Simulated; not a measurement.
# A hop: V_F in BaLiF₃

An F vacancy in BaLiF₃ (Pm3̄m), in a supercell of 80 atoms with charge +1. A path for an F atom between two relaxed sites was found by the nudged elastic band method with three images, the highest of which climbs to the saddle (PBEsol). Points are images; the line only guides the eye.

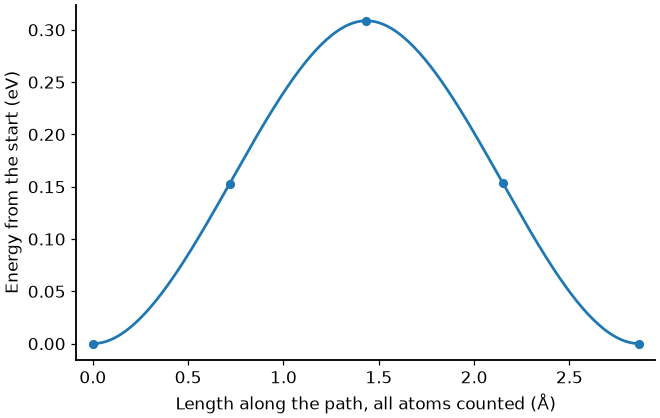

The barrier is 0.31 eV, the same both ways to within 0.01 eV. At the highest image the moving F atom is 1.78 Å from its nearest neighbour, a Li atom, against 1.94 Å at the start. With an assumed attempt frequency of 10¹³ per second, that means about 1.3 × 10⁹ hops per second at 400 K. No image-charge correction is applied; it largely cancels along a path at fixed charge. The host's structure is taken as given; whether BaLiF₃ has it at room conditions isn't tested.

Unless a measurement is named, the values are calculated.

The run (nudged elastic band, PBEsol, Ba16Li16F47, 79 atoms, charge +1, k-mesh 1×1×1, cutoff 420 eV) took 8.9 s on 1 × NVIDIA GB200 (shared by up to 2 runs) with 32 threads of Arm Neoverse V2, shared host.
